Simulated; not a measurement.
# Formation energy of Na_i in NaF

A Na interstitial, placed in a void with 8 neighbours (Na_i) in NaF (Fm3̄m), in a supercell of 54 atoms. The total energies were computed with PBEsol. Zero on the horizontal axis is the valence edge.

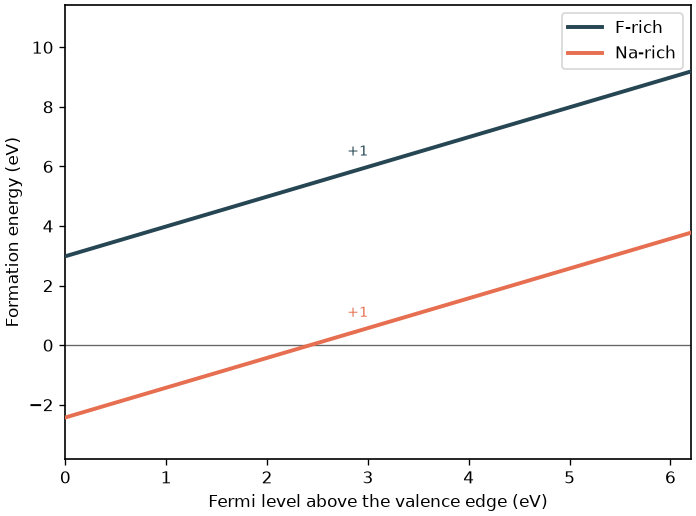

Of the charge states that were run, from +1 to −1, +1 is the lowest for every Fermi level in the gap, so no transition level lies there. Going from F-rich to Na-rich conditions lowers all formation energies by 5.41 eV and leaves the transition levels where they are. Under Na-rich conditions the energy falls below zero for some positions of the Fermi level, where the crystal would take up the defect by itself. Each limit is set by that element alone; where another compound of these elements is stable, the true range is narrower. Charge states from +1 to −1 were run. In charge state −1 carriers would sit in a band of the host, so it is left out. Only this site was run; in some charge states another one may be lower. Charged states carry corrections for the periodic images and the potential's zero, of up to 0.68 eV. PBEsol gives a gap of 6.20 eV, probably less than the measured one, and it can misplace deep levels by an eV or more.

Wall times in the study that this comes from, which may hold more runs than are used here, all on 4 threads of Arm Neoverse N1, shared host:

| run | level | formula | atoms | charge | k-mesh | cutoff | runs | wall time |
| --- | --- | --- | --- | --- | --- | --- | --- | --- |
| relaxation of atoms | PBEsol | Na28F27 | 55 | -1 | 1×1×1 | 420 eV | 1 | 66 s |
| relaxation of atoms | PBEsol, spin-polarised | Na28F27 | 55 | 0 | 1×1×1 | 420 eV | 1 | 2.2 min |
| relaxation of atoms | PBEsol | Na28F27 | 55 | +1 | 1×1×1 | 420 eV | 1 | 65 s |
| SCF and bands | PBEsol | NaF | 2 | 0 | 3×3×3 | 420 eV | 1 | 0.79 s |
| SCF, from a saved state | PBEsol | Na28F27 | 55 | -1 | 2×2×2 | 420 eV | 1 | 87 s |
| SCF, from a saved state | PBEsol, spin-polarised | Na28F27 | 55 | 0 | 2×2×2 | 420 eV | 2 | 3.3 min each |
| SCF and fields at the nuclei, from a saved state | PBEsol, spin-polarised | Na28F27 | 55 | 0 | 2×2×2 | 420 eV | 1 | 2.9 min |
| SCF, from a saved state | PBEsol | Na28F27 | 55 | +1 | 2×2×2 | 420 eV | 1 | 79 s |
| SCF and bands | PBEsol | NaF | 2 | 0 | 6×6×6 | 420 eV | 1 | 0.92 s |
| place-levels (post-processing) | PBEsol | Na28F27 | 55 | 0 | – | – | 1 | 0.47 s |

Each time is that of one step. Some steps read the files of earlier runs, which need not all be listed here.
